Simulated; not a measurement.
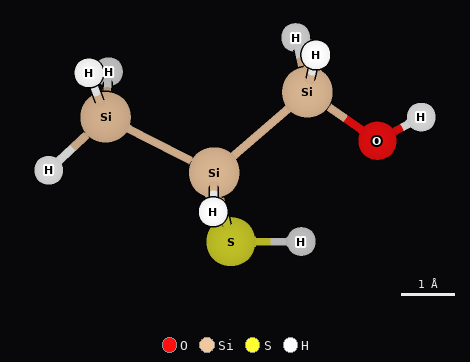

**Figure 1.** The structure (ball-and-stick view, seen at a tilt). Bond lengths as drawn: H–O 0.96 Å, H–S 1.35 Å, H–Si 1.49 Å, O–Si 1.66 Å, Si–Si 2.34 Å and S–Si 2.15 Å.

**Si$_{3}$H$_{8}$SO: single-point calculation**

- system: Si$_{3}$H$_{8}$SO, SMILES O[SiH2][SiH]([SiH3])S
- method: RKS PBE0-D4/def2-TZVPP

The geometry comes from this level: PBE0-D4/def2-TZVP.

### The input
```yaml
crystal:
  periodic: [false, false, false]
  atoms:
    - {symbol: O, position_ang: [-2.299478, 0.392930, 1.448510]}
    - {symbol: Si, position_ang: [-0.900114, -0.480443, 1.292793]}
    - {symbol: Si, position_ang: [0.385072, 0.751274, -0.221717]}
    - {symbol: Si, position_ang: [2.023669, -0.563318, -1.246344]}
    - {symbol: S, position_ang: [-0.968503, 1.401216, -1.758304]}
    - {symbol: H, position_ang: [-3.011527, 0.014302, 1.966147]}
    - {symbol: H, position_ang: [-0.217152, -0.650272, 2.608166]}
    - {symbol: H, position_ang: [-1.180004, -1.843388, 0.756691]}
    - {symbol: H, position_ang: [1.035547, 1.905406, 0.464234]}
    - {symbol: H, position_ang: [2.690193, 0.189444, -2.342235]}
    - {symbol: H, position_ang: [3.048806, -0.952606, -0.240002]}
    - {symbol: H, position_ang: [1.405518, -1.793056, -1.807556]}
    - {symbol: H, position_ang: [-1.991725, 1.593710, -0.905679]}
basis:
  gaussian: {orbitals: def2-TZVPP}
hamiltonian: {xc: pbe0, dispersion: d4}
output: {orbitals: {seedname: orbitals}}
```

Hardware: 4 threads of Arm Neoverse V1, 23 GiB of memory available, shared host.

Command:
```bash
dft run in.yaml --threads 4 --pin off --events-out ev --progress --plain --max-ram 10444MiB
```

### Log
```
Functional definition: PBE0
  name "PBE0"
  cite "Adamo & Barone, J. Chem. Phys. 110, 6158 (1999) doi:10.1063/1.478522"
  cite "Perdew, Burke & Ernzerhof, Phys. Rev. Lett. 77, 3865 (1996) doi:10.1103/PhysRevLett.77.3865"
  parent pbe
  parameter a = 0.25
  parameter kappa = 0.804
  parameter beta = 0.06672455060314922
  exchange = (1 - a)*pbe_x(kappa = kappa, mu = beta*pi^2/3) + a*exact_x
  correlation = pbe_c(beta = beta)
1811 factors; their error is unknown
mean field evaluation 1: about -36629.0702 eV, gradient 5.2e1 eV
mean field evaluation 2: about -36621.2447 eV, gradient 8.4e1 eV
mean field evaluation 4: about -36633.5234 eV, gradient 2.3e0 eV
mean field evaluation 8: about -36633.5354 eV, gradient 2.5e-2 eV
mean field evaluation 16: about -36633.5972 eV, gradient 4.9e-5 eV
mean field -36633.59718127 eV, -1346.2598652676 hartree, gradient 4.9e-5 eV, S^2 0.000000; 0 other end points of the search recorded, 0 dependent functions left out
reference -36633.59722063 eV, -1346.2598667140 hartree; 37, 37 occupied and 274, 274 virtual orbitals, 1811 factors
Total energy: -36633.92446710 eV, -1346.2718928002 hartree
```

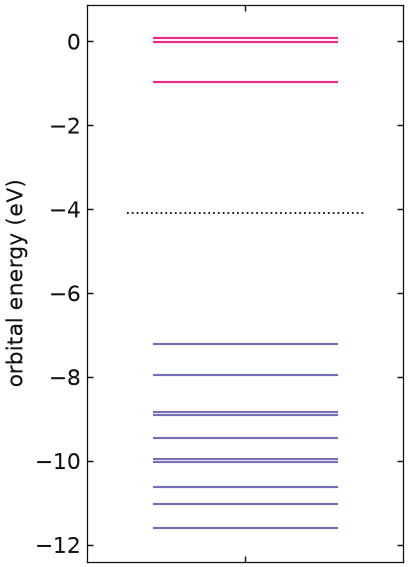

**Figure 2.** Orbital energies near the frontier; the dotted line parts filled from empty levels, and levels within 0.02 eV of each other stand side by side. Highest filled −7.23 eV, lowest empty −0.97 eV, 6.26 eV apart.

### Summary

- outcome: converged
- total energy: −36633.9245 eV
- mean-field energy: −36633.5972 eV
- dispersion energy: −0.3272 eV
- SCF solution under orbital rotations: stable
- HOMO: −7.23 eV
- LUMO: −0.97 eV
- wall time: 6 s (CPU time 22 s)
- peak memory: 1.1 GiB
